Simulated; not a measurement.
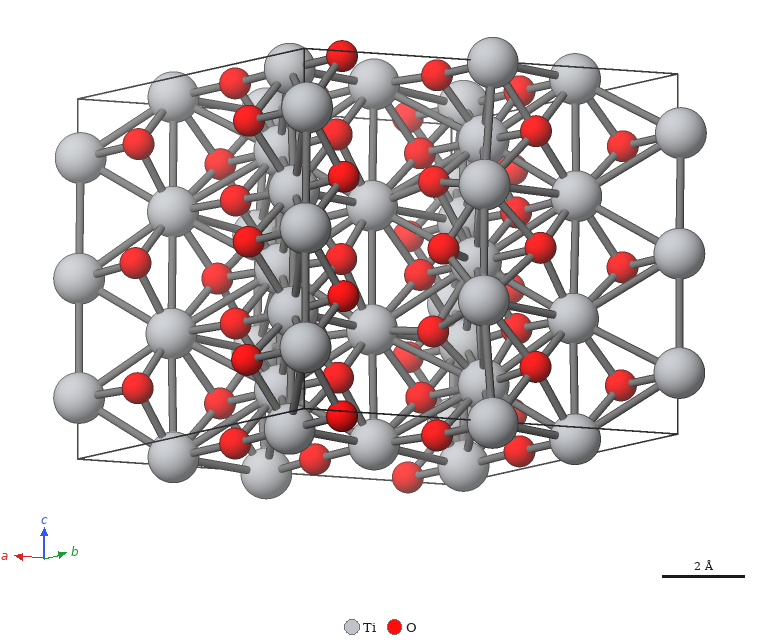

**Figure 1.** The structure (ball-and-stick view of the cell of the calculation, seen at an oblique angle). An atom can appear more than once, as a periodic image.

**Single-point calculation of Ti₂₇O₃₇ (charge −1) (part 1 of 3)**

- system: Ti₂₇O₃₇ (defect cell, 64 atoms in the cell, total charge −1)
- method: DFT PBE, scalar-relativistic, plane waves, PAW, spin-polarised

The structure derives from a Materials Project entry.

**The program's output**
```
Engine: dft, x86_64-unknown-linux-gnu
Pseudopotentials: kind: paw
Pseudopotential: Ti, paw, valence charge 12, recommended cutoff 420 eV (normal), Ti.paw
Pseudopotential: O, paw, valence charge 6, recommended cutoff 420 eV (normal), O.paw
Functional definition: PBE
  parameter kappa = 0.804
  parameter beta = 0.06672455060314922
  exchange = pbe_x(kappa = kappa, mu = beta*pi^2/3)
  correlation = pbe_c(beta = beta)
Crystal: 64 atoms, lattice volume = 645.093 Å³
Basis set: ecut = 420 eV, 12583 PW (Γ), exchange–correlation on 144×120×128 points (8 copies of the dense FFT grid, shifted against one another)
Bands: 340, of which v1, the nominal top of the filled ones, is band 274 counted from 1 (273 counted from 0)
Symmetry: 1 space group operations
Space group: P1 (ITA 1), of the structure as read, at distance tolerance 8.6e-5 Å
Magnetic group: BNS 1.1 (UNI 1), of the structure as read, at distance tolerance 8.6e-5 Å
k-points: 4
Non-local potential: Ti, projectors of the file, l = 0: 3, l = 1: 2, l = 2: 3, l = 3: 1
Non-local potential: O, projectors of the file, l = 0: 2, l = 1: 2, l = 2: 1
PAW form: soft (Blöchl's): semilocal exchange-correlation on the pseudo side does not see the compensation charge
PAW one-centre angular grid: Ti, 590 points (default); XC on 64 Gauss nodes
PAW one-centre angular grid: O, 110 points (default); XC on 64 Gauss nodes
Initial density: superposition of atomic densities (chi_scale 0.1, normalization cell, long waves kept (reshape's long-wave potential 0.23 eV rms))
Starting moments: Σ|m| = 3.89 μB on 28 of 64 sites
Initial wavefunctions: pseudopotential atomic-orbital guess
Functional: x = pbe(κ = 0.804, μ = 0.2195149727645171), c = pbe(β = 0.06672455060314922)
SCF iter   1: F=—  HF=-88553.694003 eV  |F-HF|=—  |Δ(HF+E_count)|=         —  Δρ=5.76e-2 (↑5.76e-2 ↓5.38e-2)  dr2=1.81e2  dr2_m=2.51e-1  M=-0.316 μB ∫|m|=1.010 μB  β_m=0.30  ethr=3.10e-3  ⟨swp⟩=5.0  Hψ=10304  notcnv=0  defer=4
Mixer restart at iter 1: flushing history
preconditioner: auto → Kerker (q_TF=auto, 2.654 Å⁻¹)  [metal: Δε(μ)=0.022 eV  Ē_g=9.743 eV  σ=0.050 eV  W_gap=0.23  n_scr=206 (ndim 8)  ℏωp=26.6 eV  f_vac=0.002  D(μ)=25.23/eV (n_scr^D=206)]
spin=Collinear: Kerker preconditioning applied to the charge; magnetization (m = ρ↑ − ρ↓) channel mixes plain (no charge-response kernel on spin).
SCF iter   2: F=—  HF=-88541.098448 eV  |F-HF|=—  |Δ(HF+E_count)|=    1.26e1  Δρ=3.11e-2 (↑3.11e-2 ↓3.00e-2)  dr2=4.91e1  dr2_m=1.34e-1  M=-1.409 μB ∫|m|=1.777 μB  β_m=0.30  ethr=3.10e-3  ⟨swp⟩=2.0  Hψ=5205  notcnv=0  defer=459
SCF iter   3: F=—  HF=-88548.406746 eV  |F-HF|=—  |Δ(HF+E_count)|=    7.31e0  Δρ=1.99e-2 (↑1.98e-2 ↓1.99e-2)  dr2=2.79e1  dr2_m=8.73e-2  M=-1.545 μB ∫|m|=1.856 μB  β_m=0.52  ethr=3.10e-3  ⟨swp⟩=2.2  Hψ=3245  notcnv=0  defer=455
SCF iter   4: F=—  HF=-88554.534632 eV  |F-HF|=—  |Δ(HF+E_count)|=    6.13e0  Δρ=1.72e-2 (↑1.60e-2 ↓1.72e-2)  dr2=1.60e1  dr2_m=4.12e-2  M=-2.607 μB ∫|m|=2.753 μB  β_m=0.52  ethr=3.10e-3  ⟨swp⟩=3.5  Hψ=5160  notcnv=0  defer=453
SCF iter   5: F=—  HF=-88553.063864 eV  |F-HF|=—  |Δ(HF+E_count)|=    1.47e0  Δρ=9.42e-3 (↑8.97e-3 ↓9.42e-3)  dr2=5.07e0  dr2_m=1.53e-2  M=-2.714 μB ∫|m|=2.887 μB  β_m=0.58  ethr=2.93e-3  ⟨swp⟩=2.6  Hψ=4684  notcnv=0  defer=439
SCF iter   6: F=—  HF=-88552.922727 eV  |F-HF|=—  |Δ(HF+E_count)|=   1.41e-1  Δρ=6.21e-3 (↑6.21e-3 ↓6.14e-3)  dr2=1.85e0  dr2_m=1.00e-2  M=-3.260 μB ∫|m|=3.403 μB  β_m=0.59  ethr=9.27e-4  ⟨swp⟩=2.4  Hψ=3587  notcnv=0  defer=435
SCF iter   7: F=—  HF=-88552.955785 eV  |F-HF|=—  |Δ(HF+E_count)|=   3.31e-2  Δρ=4.25e-3 (↑4.25e-3 ↓4.06e-3)  dr2=8.47e-1  dr2_m=1.20e-2  M=-3.571 μB ∫|m|=3.742 μB  β_m=0.60  ethr=3.39e-4  ⟨swp⟩=2.9  Hψ=4872  notcnv=0  defer=435
SCF iter   8: F=—  HF=-88552.983785 eV  |F-HF|=—  |Δ(HF+E_count)|=   2.80e-2  Δρ=2.19e-3 (↑2.19e-3 ↓2.15e-3)  dr2=2.59e-1  dr2_m=3.69e-3  M=-3.678 μB ∫|m|=3.879 μB  β_m=0.67  ethr=1.55e-4  ⟨swp⟩=2.4  Hψ=2928  notcnv=0  defer=435
SCF iter   9: F=—  HF=-88553.012063 eV  |F-HF|=—  |Δ(HF+E_count)|=   2.83e-2  Δρ=2.18e-3 (↑1.91e-3 ↓2.18e-3)  dr2=2.23e-1  dr2_m=7.36e-4  M=-3.721 μB ∫|m|=3.950 μB  β_m=0.60  ethr=4.73e-5  ⟨swp⟩=2.0  Hψ=5106  notcnv=0  defer=436
SCF iter  10: F=—  HF=-88553.009664 eV  |F-HF|=—  |Δ(HF+E_count)|=   2.40e-3  Δρ=1.11e-3 (↑9.61e-4 ↓1.11e-3)  dr2=4.85e-2  dr2_m=2.95e-4  M=-3.719 μB ∫|m|=3.956 μB  β_m=0.61  ethr=4.08e-5  ⟨swp⟩=2.5  Hψ=4271  notcnv=0  defer=431
SCF iter  11: F=—  HF=-88553.015193 eV  |F-HF|=—  |Δ(HF+E_count)|=   5.53e-3  Δρ=6.34e-4 (↑6.10e-4 ↓6.34e-4)  dr2=1.72e-2  dr2_m=9.90e-5  M=-3.713 μB ∫|m|=3.955 μB  β_m=0.61  ethr=8.86e-6  ⟨swp⟩=2.1  Hψ=3924  notcnv=0  defer=432
SCF iter  12: F=—  HF=-88553.016926 eV  |F-HF|=—  |Δ(HF+E_count)|=   1.73e-3  Δρ=4.28e-4 (↑4.01e-4 ↓4.28e-4)  dr2=8.29e-3  dr2_m=7.00e-5  M=-3.703 μB ∫|m|=3.946 μB  β_m=0.58  ethr=3.14e-6  ⟨swp⟩=2.0  Hψ=4040  notcnv=0  defer=432
SCF iter  13: F=—  HF=-88553.017676 eV  |F-HF|=—  |Δ(HF+E_count)|=   7.50e-4  Δρ=1.71e-4 (↑1.71e-4 ↓1.71e-4)  dr2=1.27e-3  dr2_m=3.34e-5  M=-3.696 μB ∫|m|=3.938 μB  β_m=0.79  ethr=1.52e-6  ⟨swp⟩=2.0  Hψ=3674  notcnv=0  defer=432
SCF iter  14: F=—  HF=-88553.018200 eV  |F-HF|=—  |Δ(HF+E_count)|=   5.24e-4  Δρ=1.37e-4 (↑1.37e-4 ↓1.35e-4)  dr2=9.21e-4  dr2_m=8.09e-6  M=-3.692 μB ∫|m|=3.933 μB  β_m=0.82  ethr=2.32e-7  ⟨swp⟩=2.0  Hψ=3800  notcnv=0  defer=432
SCF iter  15: F=—  HF=-88553.018316 eV  |F-HF|=—  |Δ(HF+E_count)|=   1.16e-4  Δρ=1.70e-4 (↑1.53e-4 ↓1.70e-4)  dr2=1.32e-3  dr2_m=3.95e-6  M=-3.688 μB ∫|m|=3.928 μB  β_m=0.64  ethr=1.68e-7  ⟨swp⟩=2.0  Hψ=4858  notcnv=0  defer=432
SCF iter  16: F=—  HF=-88553.018267 eV  |F-HF|=—  |Δ(HF+E_count)|=   4.96e-5  Δρ=6.94e-5 (↑6.01e-5 ↓6.94e-5)  dr2=2.05e-4  dr2_m=2.43e-6  M=-3.688 μB ∫|m|=3.927 μB  β_m=0.60  ethr=1.68e-7  ⟨swp⟩=2.0  Hψ=4818  notcnv=0  defer=432
SCF iter  17: F=—  HF=-88553.018261 eV  |F-HF|=—  |Δ(HF+E_count)|=   5.39e-6  Δρ=3.75e-5 (↑3.75e-5 ↓3.68e-5)  dr2=7.42e-5  dr2_m=9.73e-7  M=-3.687 μB ∫|m|=3.926 μB  β_m=0.66  ethr=3.74e-8  ⟨swp⟩=2.0  Hψ=4825  notcnv=0  defer=432
SCF iter  18: F=—  HF=-88553.018251 eV  |F-HF|=—  |Δ(HF+E_count)|=   1.04e-5  Δρ=2.62e-5 (↑2.35e-5 ↓2.62e-5)  dr2=3.42e-5  dr2_m=5.10e-7  M=-3.686 μB ∫|m|=3.924 μB  β_m=0.68  ethr=1.36e-8  ⟨swp⟩=2.0  Hψ=3510  notcnv=0  defer=432
SCF iter  19: F=—  HF=-88553.018250 eV  |F-HF|=—  |Δ(HF+E_count)|=   1.35e-6  Δρ=1.40e-5 (↑1.40e-5 ↓1.34e-5)  dr2=1.27e-5  dr2_m=2.21e-7  M=-3.685 μB ∫|m|=3.923 μB  β_m=0.79  ethr=6.24e-9  ⟨swp⟩=2.0  Hψ=3692  notcnv=0  defer=432
SCF iter  20: F=—  HF=-88553.018250 eV  |F-HF|=—  |Δ(HF+E_count)|=   6.88e-7  Δρ=1.57e-5 (↑1.52e-5 ↓1.57e-5)  dr2=1.14e-5  dr2_m=6.06e-8  M=-3.684 μB ∫|m|=3.922 μB  β_m=0.67  ethr=2.32e-9  ⟨swp⟩=2.0  Hψ=4790  notcnv=0  defer=432
SCF iter  21: F=—  HF=-88553.018250 eV  |F-HF|=—  |Δ(HF+E_count)|=   5.32e-7  Δρ=9.35e-6 (↑9.17e-6 ↓9.35e-6)  dr2=4.70e-6  dr2_m=2.02e-8  M=-3.684 μB ∫|m|=3.922 μB  β_m=0.62  ethr=2.08e-9  ⟨swp⟩=2.0  Hψ=3572  notcnv=0  defer=432
SCF iter  22: F=—  HF=-88553.231505 eV  |F-HF|=—  |Δ(HF+E_count)|=         —  Δρ=6.58e-3 (↑6.08e-3 ↓6.58e-3)  dr2=7.25e-3  dr2_m=2.35e-1  M=-4.523 μB ∫|m|=4.953 μB  β_m=1.00  ethr=8.59e-10  ⟨swp⟩=2.0  Hψ=3416  notcnv=0  defer=432
Mixer restart at iter 22: flushing history
SCF iter  23: F=—  HF=-88553.027059 eV  |F-HF|=—  |Δ(HF+E_count)|=   2.04e-1  Δρ=4.11e-3 (↑3.59e-3 ↓4.11e-3)  dr2=2.16e-2  dr2_m=8.47e-2  M=-3.927 μB ∫|m|=4.290 μB  β_m=0.62  ethr=9.14e-6  ⟨swp⟩=2.0  Hψ=4952  notcnv=0  defer=432
SCF iter  24: F=—  HF=-88553.019447 eV  |F-HF|=—  |Δ(HF+E_count)|=   7.61e-3  Δρ=2.27e-3 (↑2.24e-3 ↓2.27e-3)  dr2=2.54e-2  dr2_m=2.67e-2  M=-3.867 μB ∫|m|=4.188 μB  β_m=0.81  ethr=3.96e-6  ⟨swp⟩=2.2  Hψ=5042  notcnv=0  defer=427
SCF iter  25: F=—  HF=-88553.023769 eV  |F-HF|=—  |Δ(HF+E_count)|=   4.32e-3  Δρ=1.93e-3 (↑1.65e-3 ↓1.93e-3)  dr2=8.62e-2  dr2_m=8.46e-3  M=-3.793 μB ∫|m|=4.087 μB  β_m=0.86  ethr=3.96e-6  ⟨swp⟩=2.0  Hψ=4985  notcnv=0  defer=427
SCF iter  26: F=—  HF=-88553.018216 eV  |F-HF|=—  |Δ(HF+E_count)|=   5.55e-3  Δρ=5.47e-4 (↑5.29e-4 ↓5.47e-4)  dr2=5.67e-3  dr2_m=9.76e-4  M=-3.744 μB ∫|m|=4.009 μB  β_m=0.80  ethr=3.96e-6  ⟨swp⟩=2.0  Hψ=4967  notcnv=0  defer=427
SCF iter  27: F=—  HF=-88553.018023 eV  |F-HF|=—  |Δ(HF+E_count)|=   1.93e-4  Δρ=3.55e-4 (↑2.57e-4 ↓3.55e-4)  dr2=1.58e-3  dr2_m=3.68e-4  M=-3.728 μB ∫|m|=3.988 μB  β_m=0.89  ethr=1.04e-6  ⟨swp⟩=2.0  Hψ=4732  notcnv=0  defer=427
SCF iter  28: F=—  HF=-88553.018193 eV  |F-HF|=—  |Δ(HF+E_count)|=   1.69e-4  Δρ=2.09e-4 (↑2.09e-4 ↓1.64e-4)  dr2=6.95e-4  dr2_m=9.41e-5  M=-3.709 μB ∫|m|=3.960 μB  β_m=0.84  ethr=2.88e-7  ⟨swp⟩=2.0  Hψ=4854  notcnv=0  defer=427
SCF iter  29: F=—  HF=-88553.018238 eV  |F-HF|=—  |Δ(HF+E_count)|=   4.48e-5  Δρ=1.12e-4 (↑8.57e-5 ↓1.12e-4)  dr2=2.21e-4  dr2_m=3.00e-5  M=-3.696 μB ∫|m|=3.942 μB  β_m=0.88  ethr=1.27e-7  ⟨swp⟩=2.0  Hψ=4858  notcnv=0  defer=427
SCF iter  30: F=—  HF=-88553.018243 eV  |F-HF|=—  |Δ(HF+E_count)|=   5.37e-6  Δρ=7.74e-5 (↑7.74e-5 ↓6.59e-5)  dr2=1.31e-4  dr2_m=1.35e-5  M=-3.691 μB ∫|m|=3.935 μB  β_m=0.91  ethr=4.04e-8  ⟨swp⟩=2.0  Hψ=4854  notcnv=0  defer=427
SCF iter  31: F=—  HF=-88553.018247 eV  |F-HF|=—  |Δ(HF+E_count)|=   3.80e-6  Δρ=5.68e-5 (↑5.66e-5 ↓5.68e-5)  dr2=8.23e-5  dr2_m=5.98e-6  M=-3.688 μB ∫|m|=3.930 μB  β_m=0.80  ethr=2.40e-8  ⟨swp⟩=2.0  Hψ=3969  notcnv=0  defer=427
SCF iter  32: F=—  HF=-88553.018246 eV  |F-HF|=—  |Δ(HF+E_count)|=   2.53e-7  Δρ=2.65e-5 (↑2.65e-5 ↓2.41e-5)  dr2=9.11e-6  dr2_m=2.66e-6  M=-3.686 μB ∫|m|=3.927 μB  β_m=0.90  ethr=1.50e-8  ⟨swp⟩=2.0  Hψ=3506  notcnv=0  defer=427
SCF iter  33: F=—  HF=-88553.018249 eV  |F-HF|=—  |Δ(HF+E_count)|=         —  Δρ=2.09e-5 (↑1.95e-5 ↓2.09e-5)  dr2=7.50e-6  dr2_m=1.08e-6  M=-3.685 μB ∫|m|=3.925 μB  ethr=1.66e-9  ⟨swp⟩=2.0  Hψ=4886  notcnv=0  defer=427
Mixer restart at iter 33: flushing history
SCF iter  34: F=—  HF=-88553.018250 eV  |F-HF|=—  |Δ(HF+E_count)|=         —  Δρ=5.40e-6 (↑5.14e-6 ↓5.40e-6)  dr2=1.47e-6  dr2_m=9.96e-9  M=-3.684 μB ∫|m|=3.922 μB  β_m=0.90  ethr=8.59e-10  ⟨swp⟩=3.5  Hψ=6932  notcnv=0  defer=427
SCF iter  35: F=—  HF=-88553.018250 eV  |F-HF|=—  |Δ(HF+E_count)|=   3.52e-7  Δρ=8.87e-6 (↑7.94e-6 ↓8.87e-6)  dr2=3.26e-6  dr2_m=9.15e-9  M=-3.684 μB ∫|m|=3.922 μB  β_m=0.67  ethr=2.69e-10  ⟨swp⟩=3.0  Hψ=5326  notcnv=0  defer=427  recentre
SCF iter  36: F=—  HF=-88553.245136 eV  |F-HF|=—  |Δ(HF+E_count)|=         —  Δρ=6.80e-3 (↑6.80e-3 ↓6.79e-3)  dr2=6.08e-3  dr2_m=2.72e-1  M=-2.544 μB ∫|m|=4.677 μB  β_m=1.00  ethr=2.69e-10  ⟨swp⟩=2.9  Hψ=4899  notcnv=0  defer=427
Mixer restart at iter 36: flushing history
SCF iter  37: F=—  HF=-88553.027575 eV  |F-HF|=—  |Δ(HF+E_count)|=   2.18e-1  Δρ=4.07e-3 (↑4.07e-3 ↓3.96e-3)  dr2=3.86e-2  dr2_m=9.07e-2  M=-3.328 μB ∫|m|=3.950 μB  β_m=0.67  ethr=9.14e-6  ⟨swp⟩=3.5  Hψ=5186  notcnv=0  defer=427
SCF iter  38: F=—  HF=-88553.022151 eV  |F-HF|=—  |Δ(HF+E_count)|=   5.42e-3  Δρ=2.52e-3 (↑2.52e-3 ↓2.46e-3)  dr2=8.86e-2  dr2_m=2.61e-2  M=-3.448 μB ∫|m|=3.849 μB  β_m=0.84  ethr=7.06e-6  ⟨swp⟩=2.9  Hψ=5116  notcnv=0  defer=427
SCF iter  39: F=—  HF=-88553.037165 eV  |F-HF|=—  |Δ(HF+E_count)|=   1.50e-2  Δρ=3.01e-3 (↑2.28e-3 ↓3.01e-3)  dr2=2.72e-1  dr2_m=1.03e-2  M=-3.538 μB ∫|m|=3.805 μB  β_m=0.68  ethr=7.06e-6  ⟨swp⟩=3.6  Hψ=5229  notcnv=0  defer=427  recentre
SCF iter  40: F=—  HF=-88553.017626 eV  |F-HF|=—  |Δ(HF+E_count)|=   1.95e-2  Δρ=7.57e-4 (↑7.54e-4 ↓7.57e-4)  dr2=4.74e-3  dr2_m=2.73e-3  M=-3.594 μB ∫|m|=3.831 μB  β_m=0.70  ethr=7.06e-6  ⟨swp⟩=2.9  Hψ=5090  notcnv=0  defer=427
SCF iter  41: F=—  HF=-88553.017966 eV  |F-HF|=—  |Δ(HF+E_count)|=   3.40e-4  Δρ=3.91e-4 (↑3.91e-4 ↓3.69e-4)  dr2=3.08e-3  dr2_m=4.56e-4  M=-3.634 μB ∫|m|=3.864 μB  β_m=0.70  ethr=8.66e-7  ⟨swp⟩=3.0  Hψ=4946  notcnv=0  defer=427
SCF iter  42: F=—  HF=-88553.018116 eV  |F-HF|=—  |Δ(HF+E_count)|=   1.50e-4  Δρ=2.30e-4 (↑1.91e-4 ↓2.30e-4)  dr2=6.90e-4  dr2_m=1.64e-4  M=-3.656 μB ∫|m|=3.885 μB  β_m=0.72  ethr=5.63e-7  ⟨swp⟩=2.1  Hψ=4860  notcnv=0  defer=427
SCF iter  43: F=—  HF=-88553.018223 eV  |F-HF|=—  |Δ(HF+E_count)|=   1.07e-4  Δρ=1.31e-4 (↑1.31e-4 ↓1.23e-4)  dr2=3.59e-4  dr2_m=5.09e-5  M=-3.674 μB ∫|m|=3.905 μB  β_m=0.83  ethr=1.26e-7  ⟨swp⟩=3.0  Hψ=4940  notcnv=0  defer=427
SCF iter  44: F=—  HF=-88553.018245 eV  |F-HF|=—  |Δ(HF+E_count)|=   2.15e-5  Δρ=9.41e-5 (↑9.41e-5 ↓8.19e-5)  dr2=1.74e-4  dr2_m=1.87e-5  M=-3.678 μB ∫|m|=3.910 μB  β_m=0.81  ethr=6.56e-8  ⟨swp⟩=2.2  Hψ=3724  notcnv=0  defer=427
SCF iter  45: F=—  HF=-88553.018242 eV  |F-HF|=—  |Δ(HF+E_count)|=   3.12e-6  Δρ=5.73e-5 (↑4.43e-5 ↓5.73e-5)  dr2=5.39e-5  dr2_m=8.23e-6  M=-3.679 μB ∫|m|=3.913 μB  β_m=0.86  ethr=3.19e-8  ⟨swp⟩=2.2  Hψ=3868  notcnv=0  defer=427
SCF iter  46: F=—  HF=-88553.018248 eV  |F-HF|=—  |Δ(HF+E_count)|=         —  Δρ=4.01e-5 (↑3.65e-5 ↓4.01e-5)  dr2=3.16e-5  dr2_m=2.53e-6  M=-3.683 μB ∫|m|=3.917 μB  ethr=9.86e-9  ⟨swp⟩=2.8  Hψ=4873  notcnv=0  defer=427
Mixer restart at iter 46: flushing history
SCF iter  47: F=—  HF=-88553.018250 eV  |F-HF|=—  |Δ(HF+E_count)|=         —  Δρ=4.44e-6 (↑4.06e-6 ↓4.44e-6)  dr2=1.09e-6  dr2_m=5.75e-9  M=-3.684 μB ∫|m|=3.922 μB  β_m=0.86  ethr=2.69e-10  ⟨swp⟩=3.0  Hψ=6709  notcnv=0  defer=427
SCF iter  48: F=—  HF=-88553.018250 eV  |F-HF|=—  |Δ(HF+E_count)|=   2.42e-7  Δρ=9.30e-6 (↑8.01e-6 ↓9.30e-6)  dr2=3.63e-6  dr2_m=9.05e-9  M=-3.684 μB ∫|m|=3.922 μB  β_m=0.59  ethr=1.99e-10  ⟨swp⟩=2.9  Hψ=5326  notcnv=0  defer=427  recentre
SCF iter  49: F=—  HF=-88553.018250 eV  |F-HF|=—  |Δ(HF+E_count)|=   2.46e-7  Δρ=2.72e-6 (↑2.47e-6 ↓2.72e-6)  dr2=4.62e-7  dr2_m=2.95e-9  M=-3.684 μB ∫|m|=3.922 μB  β_m=0.75  ethr=1.99e-10  ⟨swp⟩=2.6  Hψ=4885  notcnv=0  defer=427
SCF iter  50: F=—  HF=-88553.018250 eV  |F-HF|=—  |Δ(HF+E_count)|=   2.74e-8  Δρ=2.76e-6 (↑2.65e-6 ↓2.76e-6)  dr2=3.44e-7  dr2_m=7.14e-10  M=-3.684 μB ∫|m|=3.922 μB  β_m=0.55  ethr=8.44e-11  ⟨swp⟩=2.2  Hψ=4287  notcnv=0  defer=427
SCF iter  51: F=—  HF=-88553.018250 eV  |F-HF|=—  |Δ(HF+E_count)|=   2.08e-8  Δρ=1.31e-6 (↑1.18e-6 ↓1.31e-6)  dr2=1.08e-7  dr2_m=3.91e-10  M=-3.684 μB ∫|m|=3.922 μB  β_m=0.63  ethr=6.29e-11  ⟨swp⟩=2.2  Hψ=3465  notcnv=0  defer=427
SCF iter  52: F=-88553.018250 eV  HF=-88553.018250 eV  |F-HF|=3.09e-8  |Δ(HF+E_count)|=   3.49e-9  Δρ=8.67e-7 (↑7.74e-7 ↓8.67e-7)  dr2=3.41e-8  dr2_m=7.71e-11  M=-3.684 μB ∫|m|=3.922 μB  ethr=1.83e-11  ⟨swp⟩=16.8  Hψ=15871  notcnv=0
SCF 1 converged in 52 iterations: F = -88553.018250 eV  dr2 = 3.41e-8
  greatest PAW one-centre occupation: 0.999 electrons in one spin orbital (limit 2), on the Ti atom at site 3 (counted from 0), in its partial waves of l = 0
SCF converged after 52 iterations
Magnetization: -3.6840 μB (271.6580 up, 275.3420 down)
Absolute magnetization: 3.9327 μB (∫|ρ↑−ρ↓|, with the PAW one-centre terms)
Spin contamination: 0.0618 ħ² per cell (⟨S²⟩ above its minimum at these occupations)
```

Time and hardware: the run behind this (64 atoms in its input) took 4.5 min of wall time on 8 threads of Intel Xeon Platinum 8259CL (Skylake/Cascade Lake), with a peak memory of 7.3 GiB. Launch command: `dft run input.yaml --threads 8 --pin off --max-ram 16384MiB --backend cpu --events-out ev --progress --plain --runs-dir out`. The host was shared, so the time is rough. The program was a development build.
